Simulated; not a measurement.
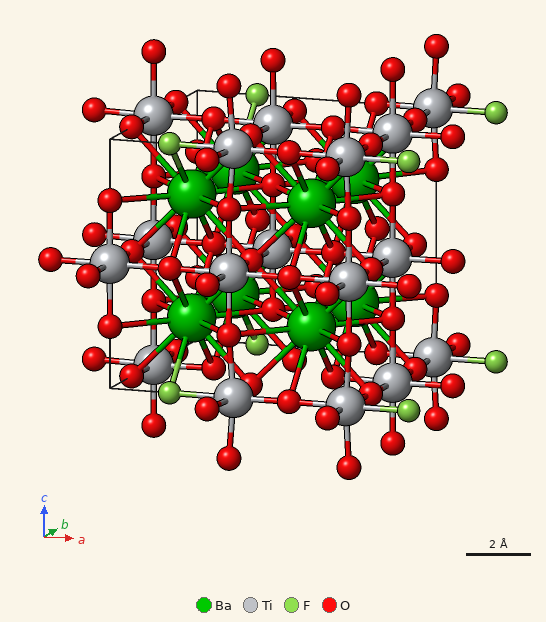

Figure 1. The structure (ball-and-stick view of the cell of the calculation, seen slightly off an axis; bonded neighbours outside the cell are drawn too). An atom can appear more than once, as a periodic image.

Ba$_{8}$Ti$_{8}$O$_{23}$F: single-point calculation (part 1 of 2)

System: Ba$_{8}$Ti$_{8}$O$_{23}$F (defect cell, 40 atoms in the cell).
Method: DFT PBE, scalar-relativistic, plane waves, PAW, spin-polarised.

The structure derives from an entry of the Crystallography Open Database.

## The program's output
```
Warning: the band count 176 (scf.n_extra_bands) hosts the net moment |M| = 0.2600 μB (N_el = 321) but caps the reachable moment at 2·n_bands − N_el = 31.0000 μB, below the 201 bands that the automatic rule leaves for it — a moment growing past the seed, or the majority channel's smearing tail, pins there with fewer empty majority states than that count leaves; raise or omit scf.n_extra_bands unless the cap is intended
Warning: checkpoint.read: spin seed differs: saved 6fda631dbf17…, current 9d3c6834c1cf…; the loaded state replaces the seed-built initial guess (but the starting_ns of a DFT+U solve that opens without the state's occupation matrices), so the run may converge into the producing seed's basin, or, where the symmetry group that follows from this deck's starting moments and starting_ns does not hold the saved magnetisation, lose that magnetisation at its first build. Where atoms have moved since the state was saved, this difference can also decide whether moments are moved with them. A self-consistent run of this deck without the state starts from its starting moments and, under a DFT+U term, its starting_ns
scf.n_extra_bands = 15 over 161 filled bands (N_el = 321.0): the run solves 176 bands
Engine: dft, aarch64-unknown-linux-gnu
Pseudopotentials: kind: paw
Pseudopotential: Ba, paw, valence charge 10, recommended cutoff 420 eV (normal), Ba.paw
Pseudopotential: Ti, paw, valence charge 12, recommended cutoff 420 eV (normal), Ti.paw
Pseudopotential: F, paw, valence charge 7, recommended cutoff 420 eV (normal), F.paw
Pseudopotential: O, paw, valence charge 6, recommended cutoff 420 eV (normal), O.paw
Functional definition: PBE
  parameter kappa = 0.804
  parameter beta = 0.06672455060314922
  exchange = pbe_x(kappa = kappa, mu = beta*pi^2/3)
  correlation = pbe_c(beta = beta)
Crystal: 40 atoms, lattice volume = 514.307 Å³
Basis set: ecut = 420 eV, 10059 PW (Γ), exchange–correlation on 108×108×108 points (8 copies of the dense FFT grid, shifted against one another)
Bands: 176, of which v1, the nominal top of the filled ones, is band 161 counted from 1 (160 counted from 0)
Symmetry: 1 space group operations
Space group: P1 (ITA 1), of the structure as read, at distance tolerance 8.0e-5 Å
Magnetic group: BNS 1.1 (UNI 1), of the structure as read, at distance tolerance 8.0e-5 Å
k-points: 8
Non-local potential: Ba, projectors of the file, l = 0: 3, l = 1: 2, l = 2: 2, l = 3: 2
Non-local potential: Ti, projectors of the file, l = 0: 3, l = 1: 2, l = 2: 3, l = 3: 1
Non-local potential: F, projectors of the file, l = 0: 2, l = 1: 2, l = 2: 1
Non-local potential: O, projectors of the file, l = 0: 2, l = 1: 2, l = 2: 1
PAW form: soft (Blöchl's): semilocal exchange-correlation on the pseudo side does not see the compensation charge
PAW one-centre angular grid: Ba, 194 points (default); XC on 64 Gauss nodes
PAW one-centre angular grid: Ti, 590 points (default); XC on 64 Gauss nodes
PAW one-centre angular grid: F, 110 points (default); XC on 64 Gauss nodes
PAW one-centre angular grid: O, 110 points (default); XC on 64 Gauss nodes
Initial density: read from a saved state, or passed on in memory by an earlier SCF of this step, an earlier step, the calling program or the single point that the run made first
Stability of the state it starts from, as read at its close in the collinear treatment: not read negative (Ritz values of 1 − χ₀K, real part plus size of imaginary part, from 0.38 to 0.48, by its mixing steps under no symmetry); its run was given moments
Starting moments: Σ|m| = 0.32 μB on 10 of 40 sites; this step starts from the density that it was given
Initial wavefunctions: pseudopotential atomic-orbital guess
Functional: x = pbe(κ = 0.804, μ = 0.2195149727645171), c = pbe(β = 0.06672455060314922)
iter 1 solved again at ethr=5.23e-8 eV; its pass at ethr=3.10e-3 eV (dr2=1.68e-4 eV) is discarded
SCF iter   1: F=—  HF=-81517.873874 eV  |F-HF|=—  |Δ(HF+E_count)|=         —  Δρ=5.91e-7 (↑4.10e-7 ↓5.91e-7)  dr2=8.57e-9  dr2_m=1.85e-10  M=0.412 μB ∫|m|=0.560 μB  β_m=0.30  ethr=5.23e-8  ⟨swp⟩=4.0  Hψ=21118  notcnv=0
eigensolver tolerance schedule: the retry pair's looser diagonalisation over-reported the residual by 19573.80 of it (diagonalisation noise at 0.49 of the residual, at the tolerance the schedule requests for it); recorded, not acted on — ethr = c·dr2/N_el stays at c = 1.0e-1
preconditioner: auto → Kerker (q_TF=auto, 2.522 Å⁻¹)  [metal: Δε(μ)=0.016 eV  Ē_g=9.810 eV  σ=0.050 eV  W_gap=0.17  n_scr=146 (ndim 8)  ℏωp=25.4 eV  f_vac=0.000  D(μ)=9.31/eV (n_scr^D=56)]
spin=Collinear: Kerker preconditioning applied to the charge; magnetization (m = ρ↑ − ρ↓) channel mixes plain (no charge-response kernel on spin).
SCF iter   2: F=—  HF=-81517.874635 eV  |F-HF|=—  |Δ(HF+E_count)|=   7.61e-4  Δρ=2.87e-7 (↑2.87e-7 ↓2.14e-7)  dr2=2.50e-9  dr2_m=1.55e-10  M=0.412 μB ∫|m|=0.560 μB  β_m=0.33  ethr=2.67e-12  ⟨swp⟩=8.2  Hψ=12519  notcnv=0
SCF iter   3: F=-81517.874635 eV  HF=-81517.874635 eV  |F-HF|=1.50e-9  |Δ(HF+E_count)|=  1.02e-10  Δρ=2.17e-7 (↑1.85e-7 ↓2.17e-7)  dr2=1.92e-9  dr2_m=1.20e-10  M=0.412 μB ∫|m|=0.560 μB  ethr=1.00e-12  ⟨swp⟩=1.0  Hψ=5706  notcnv=0
SCF 1 converged in 3 iterations: F = -81517.874635 eV  dr2 = 1.92e-9
  greatest PAW one-centre occupation: 0.999 electrons in one spin orbital (limit 2), on the Ti atom at site 11 (counted from 0), in its partial waves of l = 0
NSCF: frozen V_eff on 8 k-points
SCF converged after 3 iterations
Magnetization: 0.4122 μB (160.7061 up, 160.2939 down)
Absolute magnetization: 0.5595 μB (∫|ρ↑−ρ↓|, with the PAW one-centre terms)
Spin contamination: 0.0105 ħ² per cell (⟨S²⟩ above its minimum at these occupations)
Per-site moments (μB) at R_I (Å): [(0.00038428365915184847, 1.1470755745608738), (0.0004091045693011485, 1.142661348420394), (0.0004579095762927448, 1.1558869924797464), (0.00048156072402173175, 1.1484425047863531), (0.0005052839386220356, 1.1462639570937303), (0.000529639259183719, 1.1371967374153815), (0.0006099924784666071, 1.1577021170687716), (0.000609855820755892, 1.148862928356572), (0.04830146106680844, 0.777310210227859), (0.014821971919820357, 0.7774299008282943), (0.07331031645094803, 0.7996444935614281), (0.036181322552093186, 0.777201640584951), (0.03606407134863855, 0.7768725829032362), (0.0029017785901387476, 0.7743838489352171), (0.05749543204846456, 0.7905379220122271), (0.0237260890693237, 0.7740654487300572), (-0.00015771223166329492, 0.8752847582831288), (-0.0006636065980562156, 0.8018187768760298), (-0.00578428907770797, 0.8142028160435881), (-0.0021157373175203597, 0.7979345375068555), (-0.003920026824641086, 0.7768725829032362), (-0.0007973981617264584, 0.8044215820846659), (-0.005748544237304227, 0.8169160451956579), (-0.0023118326093849824, 0.7994429677369088), (-0.004642726094365586, 0.7997074925732913), (-0.0013403492528640815, 0.7774299008282943), (-0.005178980694844331, 0.8143380286296171), (-0.001962668405128077, 0.777201640584951), (-0.003318141497049644, 0.7837962735737011), (-0.000507217777995657, 0.7743838489352171), (-0.00406071107876263, 0.7958854871001737), (-0.0011897759861581932, 0.7740654487300572), (-0.002244322475788339, 0.8250669140690478), (-0.0023761624782185475, 0.8091673944659737), (-0.003668488102068683, 0.8001366499157343), (-0.004222420668903291, 0.7996444935614281), (-0.0012184509213488445, 0.817052643180712), (-0.001523484945395401, 0.8026832703918313), (-0.0024502599215965514, 0.7902739445727426), (-0.0031982980349130707, 0.7905379220122271)]
Free energy (F): -81517.874635 eV
Harris-Foulkes:  -81517.874635 eV  (|F-HF|=1.50e-9)
Internal energy: -81517.862991 eV  (E = F + TS)
E sigma→0 (E₀):  -81517.868813 eV
Entropy (-TS):   -0.011644 eV (-0.291 meV/atom)
Fermi energy:    12.455421 eV
--- Per-component energies (eV) ---
  E_band       = -1130.764223
  E_kinetic    = 7800.180965
  E_local      = -17094.086624  (includes V_loc(G=0)·N_el)
  E_nonlocal   = 1658.666850
  E_hartree    = 6695.259444
  E_xc         = -3939.150443
  E_vxc        = -4379.192673  (∫ρ·V_xc dr)
  E_paw        = -54002.331574  (= ΣΔE_a)
  E_vpaw       = -2506.909904  (= ΣTr[D̂ρ^β])
  E_aug_tail   = 0.058172  (compensation charges beyond the density's cutoff)
  E_ewald      = -22636.459781
  E_smearing   = -0.011644  (= −TS)
  E_closure    = -0.000000  (closes the sum)
  Σ components = -81517.874635   (vs F -81517.874635, Δ=0.00e0)
--- Forces (eV/Å), atoms counted from 1 ---
  atom   1  Ba    -0.00302999     0.00481276     0.00824342
  atom   2  Ba     0.00990040    -0.00025892    -0.00836165
  atom   3  Ba    -0.01201339    -0.00631612    -0.00481776
  atom   4  Ba    -0.00045786    -0.00101063     0.00670402
  atom   5  Ba     0.00337949     0.00674281     0.00615167
  atom   6  Ba    -0.00954159     0.00155796    -0.00509292
  atom   7  Ba     0.01378694    -0.00746546    -0.00622213
  atom   8  Ba     0.00226559    -0.00256955     0.00786645
  atom   9  Ti    -0.02162544     0.00112908     0.00508362
  atom  10  Ti     0.00567740    -0.00807090     0.00176664
  atom  11  Ti     0.00459701     0.02026240     0.00827208
  atom  12  Ti     0.00763775    -0.01560233    -0.01639911
  atom  13  Ti     0.01115432    -0.00888502    -0.02604061
  atom  14  Ti     0.00329152     0.03485089    -0.00135572
  atom  15  Ti     0.00829107    -0.01133692    -0.00373161
  atom  16  Ti    -0.00438560    -0.00040332     0.00628063
  atom  17  F      0.01007810    -0.01479836     0.01181790
  atom  18  O     -0.00555573    -0.00514780     0.00046079
  atom  19  O      0.00211656    -0.00134049     0.00238681
  atom  20  O      0.00352163     0.00016584     0.00221515
  atom  21  O     -0.00322008     0.00125622    -0.00054512
  atom  22  O      0.00054788    -0.00352254     0.00446201
  atom  23  O     -0.00864953    -0.00713971     0.00241598
  atom  24  O     -0.00565127    -0.00007875     0.00311544
  atom  25  O      0.00274045    -0.01256850    -0.00399669
  atom  26  O     -0.00541739     0.00400053    -0.00244640
  atom  27  O     -0.00552732     0.00502480    -0.00462043
  atom  28  O     -0.00392438     0.00701615    -0.00310440
  atom  29  O     -0.00648308     0.00075680     0.00155632
  atom  30  O     -0.00268719    -0.01619018    -0.00149628
  atom  31  O     -0.00096321     0.01626984     0.00004092
  atom  32  O     -0.00302626    -0.01287952    -0.00210360
  atom  33  O     -0.00063350     0.00575636    -0.00500925
  atom  34  O      0.00553350     0.00466124    -0.00142764
  atom  35  O      0.00057300     0.00726213     0.01185483
  atom  36  O     -0.00129059     0.00361088    -0.00754549
  atom  37  O      0.00469888     0.00095258     0.00091375
  atom  38  O     -0.00000218     0.00157142     0.01708508
  atom  39  O      0.00164265     0.00237148    -0.00049329
  atom  40  O      0.00262045     0.00552348    -0.00389527
  max |Σ_I F_I| component: 3.10e-5 eV/Å
--- Band table (eV; the first three rows and the last of 16) ---
  k-point 0 ↑: bands = ["-46.0048", "-46.0009", "-45.9997", "-45.9876", "-45.9808", "-45.9780", "-45.9461", "-45.9325", "-22.4434", "-22.3550", "-22.3217", "-22.3036", "-22.3013", "-22.2898", "-22.2878", "-22.2869", "-22.2757", "-22.2656", "-22.2486", "-22.2464", "-22.2399", "-22.2394", "-22.2368", "-22.2360", "-22.2356", "-22.2260", "-22.2233", "-22.2045", "-22.1970", "-22.1676", "-22.1542", "-22.1524", "-14.4490", "-14.3091", "-14.3073", "-14.3050", "-14.2322", "-14.2197", "-14.2185", "-14.1516",
      "-12.8696", "-6.8429", "-6.7395", "-6.6978", "-6.5738", "-6.3238", "-6.1895", "-6.1273", "-5.9596", "-5.8608", "-5.8203", "-5.8179", "-5.8158", "-5.7955", "-5.7648", "-5.7636", "-5.7505", "-5.7252", "-5.7101", "-5.6298", "-5.5760", "-5.5672", "-5.5147", "-5.5040", "-0.3465", "-0.3387", "-0.2979", "0.2311", "0.3062", "0.3173", "0.3636", "0.3697", "0.3706", "0.3897", "0.3935", "0.4013", "0.5253", "0.5459", "0.5531", "0.5730",
      "0.5747", "0.5787", "0.7329", "0.7362", "0.7813", "0.7872", "0.8153", "0.8179", "4.3749", "5.4758", "5.4884", "5.9586", "6.1246", "6.1327", "6.2791", "6.3459", "6.3918", "6.4536", "6.5471", "6.5647", "6.5891", "6.5979", "6.6146", "6.6411", "6.6600", "6.8130", "7.4358", "7.4504", "7.5766", "7.5846", "7.6136", "7.6395", "7.6681", "7.7069", "7.7413", "7.8479", "7.8588", "7.8685", "7.9369", "7.9584",
      "7.9820", "8.1246", "8.1289", "8.2035", "8.2904", "8.3143", "8.3779", "8.4042", "8.4449", "8.4877", "8.4932", "8.5114", "8.5364", "8.6423", "8.6675", "8.6906", "8.8615", "8.8768", "9.1098", "9.2194", "9.2972", "9.3326", "9.3989", "9.4067", "9.4706", "9.4793", "9.5345", "9.5543", "9.5801", "9.5856", "9.6099", "9.9492", "9.9749", "9.9838", "10.0653", "10.0907", "10.2224", "10.2521", "10.2804", "10.3066",
      "12.3492", "12.3548", "12.4539", "12.4864", "12.6086", "12.6329", "13.8968", "13.9356", "13.9478", "13.9804", "14.0118", "14.0204", "14.0278", "14.0548", "14.0634", "14.0651"]
```

Time and hardware: the run behind this (40 atoms in its input, 3 SCF iterations) needed 3.9 min on 4 threads of Arm Neoverse N1, with a peak memory of 2.9 GiB. Command: `dft run input.yaml --threads 4 --pin off --max-ram 10240MiB --backend cpu --events-out ev --progress --plain --runs-dir out`. The machine was shared, and the program was a development build.
